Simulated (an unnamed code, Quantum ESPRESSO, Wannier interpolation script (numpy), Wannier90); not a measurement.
# Do two codes agree on the Hall response of FePt?, part 2 of 2

Aim: run one cell of FePt through two programs and see how far the Hall conductivities agree.

unnamed code, and Quantum ESPRESSO with Wannier90; PBE, plane waves, spinors with spin–orbit coupling; Wannier interpolation.

So far. Step 4 (Sums over the zone): On the meshes from coarse to fine the spin Hall component z:xy at 300 K reads 356, 351 and 349 (hbar/e) S/cm. The last step changes it by under 1 %, so at the Fermi energy the sum has settled for this model. Step 5 (Self-consistent run, Quantum ESPRESSO): The run ends ferromagnetic, in the typed pattern.

### Step 8. Subspace and localisation

Level of this step: PBE plane-wave DFT on spinors with spin-orbit coupling, PseudoDojo norm-conserving fully relativistic potentials; Wannier functions (Wannier90).

Wannier90 first disentangles the subspace, then fixes the gauge.

w.win reads:

```
num_wann = 36
num_bands = 74
exclude_bands = 1-16
dis_win_max = 65.37
dis_froz_max = 23.69
dis_num_iter = 200
dis_conv_tol = 1e-7
dis_mix_ratio = 0.8
num_iter = 200
conv_tol = 1e-6
conv_window = 4
num_print_cycles = 50
guiding_centres = true
spinors = true
spn_formatted = true
write_u_matrices = true
begin projections
f=0.000000,0.000000,0.000000:s;p;d
f=0.500000,0.500000,0.500000:s;p;d
end projections
begin unit_cell_cart
ang
 2.72350000 0.00000000 0.00000000
 0.00000000 2.72350000 0.00000000
 0.00000000 0.00000000 3.72000000
end unit_cell_cart
begin atoms_frac
Fe 0.00000000 0.00000000 0.00000000
Pt 0.50000000 0.50000000 0.50000000
end atoms_frac
mp_grid = 5 5 4
begin kpoints
 0.0000000000 0.0000000000 0.0000000000
 0.0000000000 0.0000000000 0.2500000000
 0.0000000000 0.0000000000 0.5000000000
 ... (the rest of the uniform mesh)
end kpoints
```

Launch:

```console
> OMP_NUM_THREADS=1 mpirun -n 16 wannier90.x w > wannier90.out
```

The program printed:

```text
[excerpt: banners, tables of k-points and intermediate centres left out]
                                    SYSTEM
                                    ------
                              Lattice Vectors (Ang)
                    a_1     2.723500   0.000000   0.000000
                    a_2     0.000000   2.723500   0.000000
                    a_3     0.000000   0.000000   3.720000
                   Unit Cell Volume:      27.59292  (Ang^3)
                        Reciprocal-Space Vectors (Ang^-1)
                    b_1     2.307026   0.000000   0.000000
[...]
 All done: wannier90 exiting
```

Hardware: 16 MPI ranks of Intel Xeon 6975P-C (Granite Rapids), shared host.

This step gave:

| Quantity | Value |
| --- | --- |
| gauge-invariant spread | 24.16 Å² |
| diagonal spread | 0.007108 Å² |
| off-diagonal spread | 6.503 Å² |
| total spread | 30.67 Å² |

Interpolated by postw90 (geninterp) along a path through the zone, the model misses the run's bands near the Fermi energy by 15 meV r.m.s. (131 meV at most).

### Step 9. Interpolation on dense meshes

The same sums are made on Wannier90's model.

A script takes Wannier90's subspace and gauge as they are, with no iterations of its own, and reads the exact spin matrices. Pairs of states closer than 0.02 eV are damped in the spin and orbital sums (the key broadening serves the optics alone). Meshes are rounded to multiples of the Wannier mesh, and the results are averaged over the point group, which imposes its zeros and equalities. Vectors are given as (σ_yz, σ_zx, σ_xy). The axis is that of the majority spin, which the programs print as a positive magnetization (up less down electrons); the magnetic moment of electrons points against their spin, so papers that count along it give the other sign.

berry.in reads:

```
seed = w
model = wannier90
reduce_mesh = true
fermi_energy = 20.68950
temperature = 300
threads = 16
electrons = 18
moments = 0.000 -0.000 3.030  -0.000 -0.000 0.396
meshes = 35 35 28  75 75 60  110 110 88
outer_window = 10.87 65.37
frozen_window = 10.87 23.69
broadening = 0.1
plane = -0.5 -0.5 -0.0  1 0 0  0 1 0
plane_points = 61
node_window = 0.2
node_mesh = 14
```

Launch:

```console
> python berry.py berry.in
```

The program printed:

```text
Wannier interpolation of Berry-phase quantities

 bands 74, functions 36, k-points 100 (5 5 4), neighbours 6
 states in the outer window: 66 to 72; frozen: 20 to 24
 subspace: Omega_I = 24.1570 A^2 [...]; least singular value of the projections 1.56e-01; [...]; share on the trial orbitals 0.9885
 total spread 30.6667 A^2
   n      centre (A)                     spread (A^2)
   1   -0.6103    0.1646   -0.0008     0.9096
   2   -0.6509   -0.0622   -0.0026     0.8896
   3    0.0146   -0.0095   -0.5698     0.8803
   4    0.0086   -0.0232   -0.6060     0.9142
   5    0.1439   -0.6160    0.0138     0.8798
   6    0.5633   -0.2940    0.0169     0.9067
[...]
sums are averaged over 16 operations of the point group (8 with time reversal)
 Fermi level of the model for 18 electrons at 300 K: 20.7506 eV (+61 meV from the typed one)
 model ready after 6 s

 anomalous Hall conductivity at the Fermi level (S/cm)
   mesh            T = 0: yz          zx          xy    |  T: yz          zx          xy       seconds   points summed
   35   35   28          0.0         0.0      -890.0  |         0.0         0.0      -839.5       6.3     34300
   75   75   60          0.0         0.0      -838.8  |         0.0         0.0      -840.5       5.6     28800
  110  110   88          0.0         0.0      -850.3  |         0.0         0.0      -838.1      16.8     93600
 mesh 35 35 28: spin Hall z:xy x:yz y:zx     342.5     871.3     297.7; orbital    1393.1     919.4     980.2; Nernst   0.000   0.000  -0.605
 mesh 75 75 60: spin Hall z:xy x:yz y:zx     334.8     924.8     292.4; orbital    1371.9     942.8     986.8; Nernst   0.000   0.000  -0.360
 mesh 110 110 88: spin Hall z:xy x:yz y:zx     330.3     937.2     290.7; orbital    1372.1     957.8     989.2; Nernst   0.000   0.000  -0.530
 largest part removed by the averaging on the shifted mesh 35 35 28 (noise of model and mesh): ahc 3, shc 93, ohc 54

 at the Fermi level, T = 300 K: states below 18.000, density of states 1.334 /eV a cell
 anomalous Nernst conductivity yz zx xy (A/(m K)):     0.000     0.000    -0.530
 plasma energies xx yy zz (eV):    6.411    6.411    5.545
 spin moment of the model (muB):    0.000    0.000    3.336
 orbital moment about the atoms (muB):   0.0000   0.0000   0.1469
 spin Hall conductivity ((hbar/e) S/cm); rows current, columns field
   x         0.0        0.0        0.0
             0.0        0.0      937.2
             0.0     -290.7        0.0
   y         0.0        0.0     -937.2
             0.0        0.0        0.0
           290.7        0.0        0.0
   z         0.0      330.3        0.0
          -330.3        0.0        0.0
             0.0        0.0        0.0
 orbital (atom-centred) Hall conductivity ((hbar/e) S/cm); rows current, columns field
   x         0.0        0.0        0.0
             0.0        0.0      957.8
             0.0     -989.2        0.0
   y         0.0        0.0     -957.8
             0.0        0.0        0.0
           989.2        0.0        0.0
   z         0.0     1372.1        0.0
         -1372.1        0.0        0.0
             0.0        0.0        0.0
[...]
curvature map on 61 x 61 points: largest |Omega| x y z (A^2)        0.6        0.7       20.3

 touching points of neighbouring bands within 0.2 eV: 7 found (3 s; the search isn't exhaustive)
    k (fractional)              lower band  E-EF (eV)  Chern number
  -0.2389  -0.2396  -0.1493       18       0.066 line or unresolved
  -0.2523   0.2513  -0.1295       18       0.140 line or unresolved
  -0.2436   0.2467   0.1431       18       0.097 line or unresolved
  -0.2421  -0.2407   0.1486       18       0.073 line or unresolved
   0.3699  -0.4134   0.0000       16      -0.186 line or unresolved
  -0.4289   0.3882   0.0000       16       0.186 line or unresolved
   0.0000   0.0002  -0.2021       19       0.112       +1

 done after 42 s
```

Run time: 43 s. Hardware: 16 threads; peak memory 0.51 GiB.

Counting electrons on the dense mesh moves the Fermi energy by +61 meV from the typed one; the mesh and smearing of the self-consistent run and the miss of the model all enter. All sums of the script use the moved value.

The model follows the run's bands within 1.5 eV of the Fermi energy to 15 meV r.m.s. and 131 meV at worst, inside the 50 and 400 meV that were set as limits.

On the meshes from coarse to fine the Hall conductivity along the spin axis at 300 K reads -839, -841 and -838 S/cm. The last step changes it by under 1 %, so at the Fermi energy the sum has settled for this model.

On the meshes from coarse to fine the spin Hall component z:xy at 300 K reads 342, 335 and 330 (hbar/e) S/cm. The last step changes it by about 1 %, so at the Fermi energy the sum has settled for this model.

### Step 10. Side by side

Potentials: norm-conserving in the unnamed code, norm-conserving in Quantum ESPRESSO (the same PseudoDojo files). Cutoffs 980 and 1047.6 eV, self-consistent meshes 8×8×6 and 8×8×6, smearing 0.05 and 0.05 eV.

```csv
quantity,unnamed code,Quantum ESPRESSO
Hall conductivity along the spin axis (S/cm),-827,-838
spin Hall conductivity ((hbar/e) S/cm),349,330
"miss along the path near the Fermi energy, r.m.s. (eV)",0.01888,0.0146
```

The runs together. The anomalous Hall conductivity by shift of the Fermi energy, zero at the neutral filling:

```csv
shift of the Fermi energy (eV),unnamed code (S/cm),Quantum ESPRESSO (S/cm)
-1.4,-1371,-1359
-1.2,-1387,-1409
-1.0,-1646,-1671
-0.8,-2026,-2023
-0.6,-2072,-2099
-0.4,-1288,-1258
-0.2,-1059,-1039
0.0,-827,-838
0.2,-672,-688
0.4,-384,-370
0.6,127,113
0.8,-64.1,-69.3
1.0,250,205
1.2,1165,1115
1.4,1066,1044
```

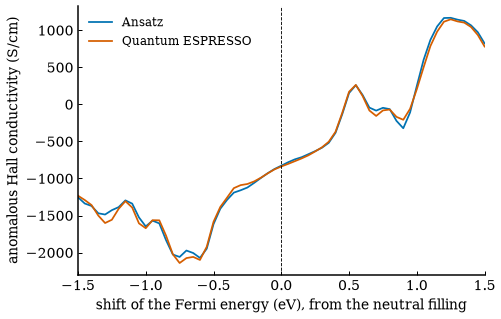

Anomalous Hall conductivity against shift of the Fermi energy.

### Step 11. A check by hand

The volume an atom is 13.80 Å³, and its cube root, d = 2.40 Å, serves as a length scale. One conductance quantum over that length gives (e²/h)/d = 3.874×10⁻⁵ S / 2.40×10⁻⁸ cm = 1614 S/cm. The computed -838 S/cm is -0.52 of that. For a sample with a resistivity of 50 μΩ cm (σ = 2×10⁴ S/cm, a value assumed for the example) the Hall angle would be -838/20000 = -4.2 %.

### Step 12. What came out

```
Hall conductivity along the spin axis, unnamed          : -827 S/cm
Hall conductivity along the spin axis, Quantum ESPRESSO : -838 S/cm
spin Hall conductivity, unnamed                         : 349 (hbar/e) S/cm
spin Hall conductivity, Quantum ESPRESSO                : 330 (hbar/e) S/cm
```

What this shows: The Hall conductivities, -827 and -838, differ by 1.3 % of the larger. The spin Hall conductivities, 349 and 330, differ by 5.4 % of the larger. A shift of the Fermi energy by ±0.1 eV moves the largest component of the unnamed-code model between -929 and -742 S/cm. Leaving out the off-diagonal position elements (the tight-binding limit) moves the Hall vector by 1.2 %. Over the scan the two curves (xy) lie furthest apart at a shift of -1.25 eV (-1427 against -1557), which is 6.0 % of the larger curve's peak. Both models are summed by one script on like meshes, so this tests the states and the Wannier functions, not the sum. The spin operators differ too: projected for the unnamed code, exact for Quantum ESPRESSO. postw90, at 0 K, on coarse meshes and at the typed Fermi energy (-61 meV from the one used above), gives a Hall vector of (5, 2, -892) S/cm on 45×45×36 and a spin Hall component z:xy of 295 on 45×45×36; sums at 0 K on such meshes scatter, so these are rough checks. The self-consistent runs give net moments of 3.36 and 3.36 μB a cell. In the results only the spin Hall component with the spin along the moments is given; where spin–orbit splittings are small, it also hangs on the damping of close pairs (0.02 eV here). Only the intrinsic part is computed; wherever there are carriers, scattering adds side-jump and skew parts of either sign. The typed magnetic state was kept.

Computed beside measured (sizes):

```csv
run,computed (S/cm),measured,ratio
unnamed code,827,1267,0.65
Quantum ESPRESSO,838,1267,0.66
```

How well it matches: The last run gives 0.66 of the measured value, the right size but not more. The cited paper computes 818 S/cm itself, close to the value here, so the miss is not peculiar to this run. The measured part still holds the side jump, and samples differ; the intrinsic part is sensitive to where the functional puts states near the Fermi energy.

[Logs and program files are shortened in this print: banners, set-up blocks, solver, clock and traceback lines can be left out without a mark of their own.]

[Logs are printed without paths, hosts, clocks, repeated set-up lines and the standing remarks that a program may print on its own settings, such as how far it seeks lower states.]

[Hosts, paths, dates, database ids (printed as entryN), source tags and the programs' standing remarks are cut or masked in the printed files.]

[Where a cell is said to come from a database of computed structures, the database is the Materials Project.]

[Lattice constants of own cells that a recipe calls measured were typed without a cited source.]

[This study's Quantum ESPRESSO runs used version 7.5.]
